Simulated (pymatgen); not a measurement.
# Telling a substance by its powder lines

The powder pattern below belongs to one of these crystals of the rock salt type: KBr (a = 6.60 Å), LiCl (a = 5.13 Å), PbSe (a = 6.12 Å) or TiC (a = 4.33 Å). It was simulated for X-rays of 0.4959 Å. Which one?

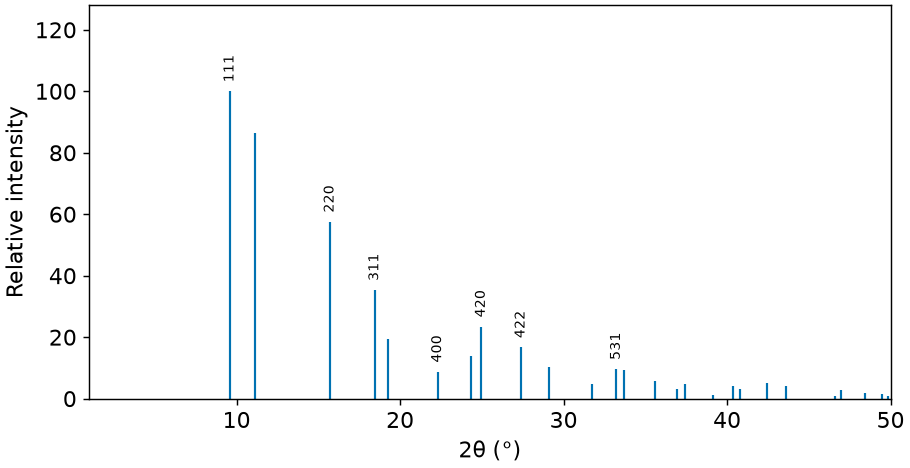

**Answer.** (311) stands at 2θ = 18.45°, so d = 0.4959 / (2 sin 9.225°) = 1.547 Å and a = d√11 = 5.13 Å. That is LiCl.

The run (pymatgen, X-ray powder pattern, LiCl) took 3.9 s on 1 thread of Arm Neoverse N1, shared host.
